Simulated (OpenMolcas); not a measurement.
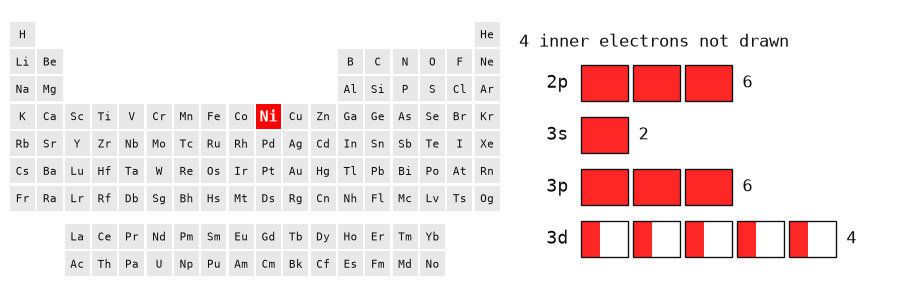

Left, the place of nickel in the periodic table; right, the outer shells of the leading configuration of the lowest level: a box for each of the 2l + 1 orbitals, shaded by the share of the shell that is filled, with the electron count at the right.

**Run report: Ni⁶⁺, multiconfigurational calculation**

- system: Ni⁶⁺.
- method: state-averaged SS-CASPT2, IPEA shift 0, imaginary shift 0.1 hartree, closed shells 3s 3p correlated, active space 4 electrons in the shells 3d 4d, basis ANO-RCC-VTZP, DKH2 scalar Hamiltonian, spin-orbit coupling by RASSI with atomic mean-field integrals (OpenMolcas)

**The input**
```
&GATEWAY
Coord
1

Ni 0.0 0.0 0.0
Basis=ANO-RCC-VTZP
Group=XYZ
NoMove
AngMom=0.0 0.0 0.0
AMFI
&SEWARD
&RASSCF
FileOrb=start.orb
Symmetry=1
Spin=5
nActEl=4 0 0
Inactive=3 6
Ras2=5 0
CIRoot=5 5 1
SDav=5
CIMx=300
Iter=120 100
PrWF=0.3
OrbListing=Nothing
MaxOrb=0
Atom
>>> COPY $Project.JobIph JOBPRE
&RASSCF
FileOrb=start.orb
Symmetry=1
Spin=5
nActEl=4 0 0
Inactive=3 6
Ras2=10 0
CIRoot=5 5 1
SDav=210
CIMx=300
Iter=120 100
PrWF=0.3
OrbListing=Nothing
MaxOrb=0
Atom
>>> COPY $Project.JobIph JOB001
&RASSCF
FileOrb=start.orb
Symmetry=1
Spin=3
nActEl=4 0 0
Inactive=3 6
Ras2=10 0
CIRoot=45 45 1
SDav=990
CIMx=300
Iter=120 100
PrWF=0.3
OrbListing=Nothing
MaxOrb=0
Atom
>>> COPY $Project.JobIph JOB002
&RASSCF
FileOrb=start.orb
Symmetry=1
Spin=1
nActEl=4 0 0
Inactive=3 6
Ras2=10 0
CIRoot=44 44 1
SDav=825
CIMx=300
Iter=120 100
PrWF=0.3
OrbListing=Nothing
MaxOrb=0
Atom
>>> COPY $Project.JobIph JOB003
&RASSI
NrOfJobIphs=3 5 45 44
1 2 3 4 5
1 2 3 4 5 6 7 8 9 10 11 12 13 14 15 16 17 18 19 20 21 22 23 24 25 26 27
28 29 30 31 32 33 34 35 36 37 38 39 40 41 42 43 44 45
1 2 3 4 5 6 7 8 9 10 11 12 13 14 15 16 17 18 19 20 21 22 23 24 25 26 27
28 29 30 31 32 33 34 35 36 37 38 39 40 41 42 43 44
IphNames
JOB001
JOB002
JOB003
EJob
SpinOrbit
DIPRint=1.0
SOCoupling=1000.0
Subsets=2
MEES
Property=10
'ANGMOM' 1 'ANGMOM' 2 'ANGMOM' 3 'MLTPL  1' 1 'MLTPL  1' 2 'MLTPL  1' 3
'AMFI' 1 'AMFI' 2 'AMFI' 3 'MLTPL  2' 6
SOProperty=3
'ANGMOM' 1 'ANGMOM' 2 'ANGMOM' 3
>>> COPY JOB001 $Project.JobIph
&CASPT2
Multistate=5 1 2 3 4 5
Frozen=2 3
IPEA=0.0
Imaginary=0.1
MaxIter=60
WThr=0.0 0.3 0.05
PrWF=0.5
NoMix
>>> COPY JOB002 $Project.JobIph
&CASPT2
Multistate=45 1 2 3 4 5 6 7 8 9 10 11 12 13 14 15 16 17 18 19 20 21 22
23 24 25 26 27 28 29 30 31 32 33 34 35 36 37 38 39 40 41 42 43 44 45
Frozen=2 3
IPEA=0.0
Imaginary=0.1
MaxIter=60
WThr=0.0 0.3 0.05
PrWF=0.5
NoMix
>>> COPY JOB003 $Project.JobIph
&CASPT2
Multistate=44 1 2 3 4 5 6 7 8 9 10 11 12 13 14 15 16 17 18 19 20 21 22
23 24 25 26 27 28 29 30 31 32 33 34 35 36 37 38 39 40 41 42 43 44
Frozen=2 3
IPEA=0.0
Imaginary=0.1
MaxIter=60
WThr=0.0 0.3 0.05
PrWF=0.5
NoMix
```

The file start.orb holds starting orbitals from an earlier step. A driver script formed the levels outside the program, from RASSI's spin-orbit matrix and the CASPT2 energies (for multi-state variants, the effective Hamiltonian), averaged over the components of each term or state. The log and the time are those of the CASPT2 step.

Launched with:
```bash
OMP_NUM_THREADS=1 MOLCAS_MEM=1689 MOLCAS_PROJECT=a pymolcas a.inp > a.log  # once for each step of the input, in one work folder
```

**Output (extracts)**
```
--- CASPT2 ---
Orbital specifications:
      -----------------------

      Symmetry species                           1   2
                                                ag  au
      Frozen orbitals                            2   3
      Inactive orbitals                          1   3
      Active orbitals                           10   0
      Secondary orbitals                        17  23
      Deleted orbitals                           0   0
      Number of basis functions                 30  29
Type of calculation                        MS-CASPT2
      Fock operator                              state-specific
      IPEA shift                                 0.00
      Real shift                                 0.00
      Imaginary shift                            0.10
      The input orbitals will be transformed to quasi-canonical
Reference energy:       -1508.4167972612
      E2 (Non-variational):      -0.3409412396
      Shift correction:          -0.0000306667
      E2 (Variational):          -0.3409719063
      Total energy:           -1508.7577691675
      Residual norm:              0.0000002361
      Reference weight:           0.97121
      Contributions to the CASPT2 correlation energy
      Active & Virtual Only:         -0.0267977378
      One Inactive Excited:          -0.1836506363
      Two Inactive Excited:          -0.1304928655
Reference energy:       -1508.4167972612
      E2 (Non-variational):      -0.3409390764
      Shift correction:          -0.0000306610
      E2 (Variational):          -0.3409697374
      Total energy:           -1508.7577669986
      Residual norm:              0.0000002363
      Reference weight:           0.97121
      Contributions to the CASPT2 correlation energy
      Active & Virtual Only:         -0.0267977464
      One Inactive Excited:          -0.1836477966
      Two Inactive Excited:          -0.1304935334
::    CASPT2 Root  1     Total energy:  -1508.75776917
::    CASPT2 Root  2     Total energy:  -1508.75776700
::    CASPT2 Root  3     Total energy:  -1508.75777048
::    CASPT2 Root  4     Total energy:  -1508.75776220
::    CASPT2 Root  5     Total energy:  -1508.75777056
::    MS-CASPT2 Root  1     Total energy:  -1508.75777392
::    MS-CASPT2 Root  2     Total energy:  -1508.75777270
::    MS-CASPT2 Root  3     Total energy:  -1508.75777047
::    MS-CASPT2 Root  4     Total energy:  -1508.75776444
::    MS-CASPT2 Root  5     Total energy:  -1508.75775788
--- CASPT2 ---
Orbital specifications:
      -----------------------

      Symmetry species                           1   2
                                                ag  au
      Frozen orbitals                            2   3
      Inactive orbitals                          1   3
      Active orbitals                           10   0
      Secondary orbitals                        17  23
      Deleted orbitals                           0   0
      Number of basis functions                 30  29
Type of calculation                        MS-CASPT2
      Fock operator                              state-specific
      IPEA shift                                 0.00
      Real shift                                 0.00
      Imaginary shift                            0.10
      The input orbitals will be transformed to quasi-canonical
Reference energy:       -1508.2701844005
      E2 (Non-variational):      -0.3446888469
      Shift correction:          -0.0000302163
      E2 (Variational):          -0.3447190631
      Total energy:           -1508.6149034636
      Residual norm:              0.0000003142
      Reference weight:           0.97114
      Contributions to the CASPT2 correlation energy
      Active & Virtual Only:         -0.0262375413
      One Inactive Excited:          -0.1939275713
      Two Inactive Excited:          -0.1245237342
Reference energy:       -1508.2701844005
      E2 (Non-variational):      -0.3445594696
      Shift correction:          -0.0000301491
      E2 (Variational):          -0.3445896187
      Total energy:           -1508.6147740191
      Residual norm:              0.0000003144
      Reference weight:           0.97117
      Contributions to the CASPT2 correlation energy
      Active & Virtual Only:         -0.0262316263
      One Inactive Excited:          -0.1938878360
      Two Inactive Excited:          -0.1244400074
::    CASPT2 Root  1     Total energy:  -1508.61490346
::    CASPT2 Root  2     Total energy:  -1508.61477402
::    CASPT2 Root  3     Total energy:  -1508.61482108
::    CASPT2 Root  4     Total energy:  -1508.61486169
::    CASPT2 Root  5     Total energy:  -1508.61493909
::    CASPT2 Root  6     Total energy:  -1508.61472751
::    CASPT2 Root  7     Total energy:  -1508.61485260
::    CASPT2 Root  8     Total energy:  -1508.61487888
::    CASPT2 Root  9     Total energy:  -1508.61489827
::    CASPT2 Root 10     Total energy:  -1508.61475145
::    CASPT2 Root 11     Total energy:  -1508.61488532
::    CASPT2 Root 12     Total energy:  -1508.61295472
::    CASPT2 Root 13     Total energy:  -1508.61295472
::    CASPT2 Root 14     Total energy:  -1508.61295472
::    CASPT2 Root 15     Total energy:  -1508.60513952
::    CASPT2 Root 16     Total energy:  -1508.60524380
::    CASPT2 Root 17     Total energy:  -1508.60523593
::    CASPT2 Root 18     Total energy:  -1508.60563845
::    CASPT2 Root 19     Total energy:  -1508.60568673
::    CASPT2 Root 20     Total energy:  -1508.60549739
::    CASPT2 Root 21     Total energy:  -1508.60523803
::    CASPT2 Root 22     Total energy:  -1508.58738812
::    CASPT2 Root 23     Total energy:  -1508.58734027
::    CASPT2 Root 24     Total energy:  -1508.58724647
::    CASPT2 Root 25     Total energy:  -1508.58709381
::    CASPT2 Root 26     Total energy:  -1508.58752794
::    CASPT2 Root 27     Total energy:  -1508.58723738
::    CASPT2 Root 28     Total energy:  -1508.58730401
::    CASPT2 Root 29     Total energy:  -1508.58723725
::    CASPT2 Root 30     Total energy:  -1508.58699210
--- CASPT2 ---
Orbital specifications:
      -----------------------

      Symmetry species                           1   2
                                                ag  au
      Frozen orbitals                            2   3
      Inactive orbitals                          1   3
      Active orbitals                           10   0
      Secondary orbitals                        17  23
      Deleted orbitals                           0   0
      Number of basis functions                 30  29
Type of calculation                        MS-CASPT2
      Fock operator                              state-specific
      IPEA shift                                 0.00
      Real shift                                 0.00
      Imaginary shift                            0.10
      The input orbitals will be transformed to quasi-canonical
Reference energy:       -1508.1964480268
      E2 (Non-variational):      -0.3464872422
      Shift correction:          -0.0000297274
      E2 (Variational):          -0.3465169695
      Total energy:           -1508.5429649964
      Residual norm:              0.0000003537
      Reference weight:           0.97119
      Contributions to the CASPT2 correlation energy
      Active & Virtual Only:         -0.0257248775
      One Inactive Excited:          -0.1998469255
      Two Inactive Excited:          -0.1209154391
Reference energy:       -1508.1964480268
      E2 (Non-variational):      -0.3455949241
      Shift correction:          -0.0000293542
      E2 (Variational):          -0.3456242783
      Total energy:           -1508.5420723051
      Residual norm:              0.0000003369
      Reference weight:           0.97137
      Contributions to the CASPT2 correlation energy
      Active & Virtual Only:         -0.0256273216
      One Inactive Excited:          -0.1994406588
      Two Inactive Excited:          -0.1205269437
::    CASPT2 Root  1     Total energy:  -1508.54296500
::    CASPT2 Root  2     Total energy:  -1508.54207231
::    CASPT2 Root  3     Total energy:  -1508.54184351
::    CASPT2 Root  4     Total energy:  -1508.54168623
::    CASPT2 Root  5     Total energy:  -1508.54207289
::    CASPT2 Root  6     Total energy:  -1508.54309954
::    CASPT2 Root  7     Total energy:  -1508.54251723
::    CASPT2 Root  8     Total energy:  -1508.54240926
::    CASPT2 Root  9     Total energy:  -1508.54138291
::    CASPT2 Root 10     Total energy:  -1508.54183482
::    CASPT2 Root 11     Total energy:  -1508.54207005
::    CASPT2 Root 12     Total energy:  -1508.54163038
::    CASPT2 Root 13     Total energy:  -1508.54138955
::    CASPT2 Root 14     Total energy:  -1508.54635972
::    CASPT2 Root 15     Total energy:  -1508.54589731
::    CASPT2 Root 16     Total energy:  -1508.54644930
::    CASPT2 Root 17     Total energy:  -1508.54650135
::    CASPT2 Root 18     Total energy:  -1508.54610785
::    CASPT2 Root 19     Total energy:  -1508.54629662
::    CASPT2 Root 20     Total energy:  -1508.54621676
::    CASPT2 Root 21     Total energy:  -1508.54644035
::    CASPT2 Root 22     Total energy:  -1508.54581866
::    CASPT2 Root 23     Total energy:  -1508.52932370
::    CASPT2 Root 24     Total energy:  -1508.48940345
::    CASPT2 Root 25     Total energy:  -1508.48942884
::    CASPT2 Root 26     Total energy:  -1508.48939978
::    CASPT2 Root 27     Total energy:  -1508.48941883
::    CASPT2 Root 28     Total energy:  -1508.48941072
::    CASPT2 Root 29     Total energy:  -1508.45391049
::    CASPT2 Root 30     Total energy:  -1508.45354517
```

**Spin-orbit levels, grouped by J and assigned (the lowest 15)**

| Configuration | Level | E (eV) | LS purity (%) | Landé g |
| --- | --- | --- | --- | --- |
| 3d⁴ | ⁵D₀ | 0 | 99 | – |
| 3d⁴ | ⁵D₁ | 0.03665 | 100 | 1.501 |
| 3d⁴ | ⁵D₂ | 0.1060 | 100 | 1.501 |
| 3d⁴ | ⁵D₃ | 0.2028 | 100 | 1.501 |
| 3d⁴ | ⁵D₄ | 0.3222 | 100 | 1.500 |
| 3d⁴ | ³P₀ | 3.761 | 98 | – |
| 3d⁴ | ³H₄ | 3.975 | 95 | 0.815 |
| 3d⁴ | ³P₁ | 3.978 | 99 | 1.498 |
| 3d⁴ | ³H₅ | 4.062 | 97 | 1.038 |
| 3d⁴ | ³H₆ | 4.152 | 99 | 1.166 |
| 3d⁴ | ³F₂ | 4.289 | 99 | 0.668 |
| 3d⁴ | ³F₃ | 4.302 | 91 | 1.054 |
| 3d⁴ | ³P₂ | 4.324 | 99 | 1.498 |
| 3d⁴ | ³F₄ | 4.345 | 89 | 1.223 |
| 3d⁴ | ³G₃ | 4.793 | 91 | 0.780 |

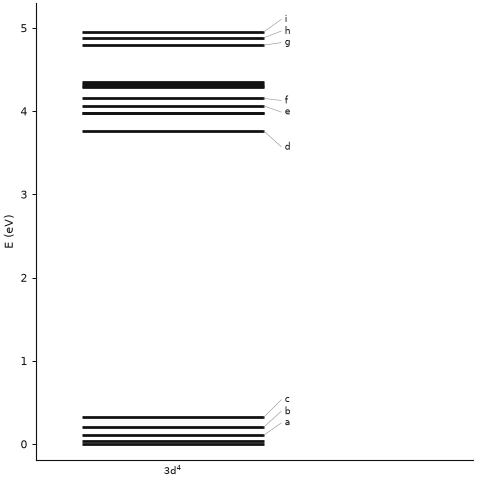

The lowest computed levels of Ni⁶⁺ (nickel, Z = 28), 9 of them lettered. a: 3d⁴ ⁵D₂ at 0.106 eV; b: 3d⁴ ⁵D₃ at 0.203 eV; c: 3d⁴ ⁵D₄ at 0.322 eV; d: 3d⁴ ³P₀ at 3.76 eV; e: 3d⁴ ³H₅ at 4.06 eV; f: 3d⁴ ³H₆ at 4.15 eV; g: 3d⁴ ³G₃ at 4.79 eV; h: 3d⁴ ³G₄ at 4.88 eV; i: 3d⁴ ³G₅ at 4.95 eV.

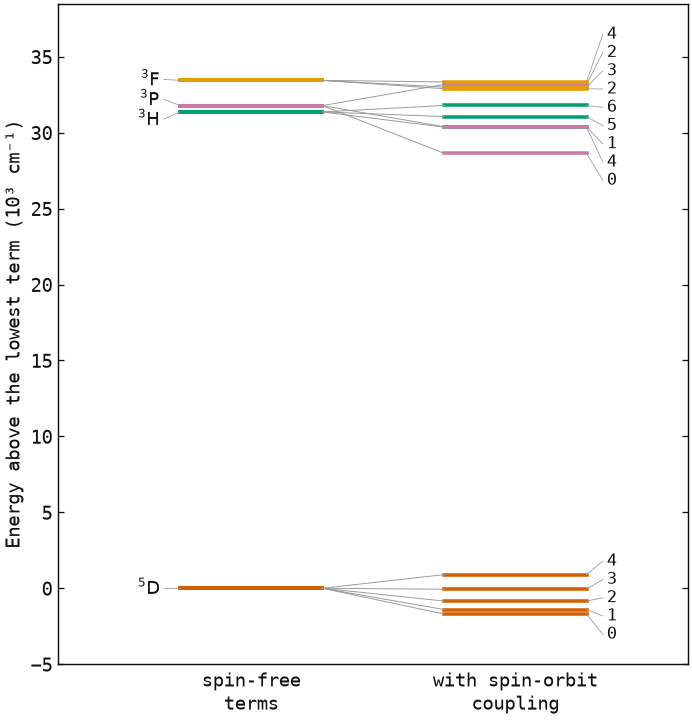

Terms of Ni⁶⁺ without and with spin-orbit coupling; numbers at the right are J. ⁵D (at 0) splits over 2,600 cm⁻¹ into J = 0, 1, 2, 3, 4 from the bottom up (normal); ³H (at 31,400 cm⁻¹) splits over 1,430 cm⁻¹ into J = 4, 5, 6 from the bottom up (normal); ³P (at 31,800 cm⁻¹) splits over 4,530 cm⁻¹ into J = 0, 1, 2 from the bottom up (normal); ³F (at 33,400 cm⁻¹) splits over 448 cm⁻¹ into J = 2, 3, 4 from the bottom up (normal). The ground level lies 1,700 cm⁻¹ below the lowest term.

**Summary**

- outcome: converged; degenerate states are split by up to 449 cm⁻¹
- lowest level: 3d⁴ ⁵D₀
- first excited level: 3d⁴ ⁵D₁, 296 cm⁻¹ (measured: 279)
- energy of the lowest spin-free term: −1508.75777 hartree
- energy of the lowest spin-orbit level: −1508.76551 hartree
- CASPT2 correlation energy: −0.3410 hartree
- largest spread among components of a term: 449.5 cm⁻¹
- lowest reference weight: 0.964
- hardware: 1 thread of Intel Xeon (Sapphire Rapids), 192 GiB of memory available, shared host
- wall time: 17 min
- peak memory: 0.35 GiB

**Remarks**

The components of ¹F, which symmetry makes degenerate, are split by 449 cm⁻¹ in CASPT2, and those of 5 more by over 50 cm⁻¹. This is an artefact; the levels of such states rest on averages and are uncertain by about as much. The run is of multi-state type; this report uses its single-state energies. Limits: extra active shells serve correlation only, their own levels not computed; only configurations of the active space are included.
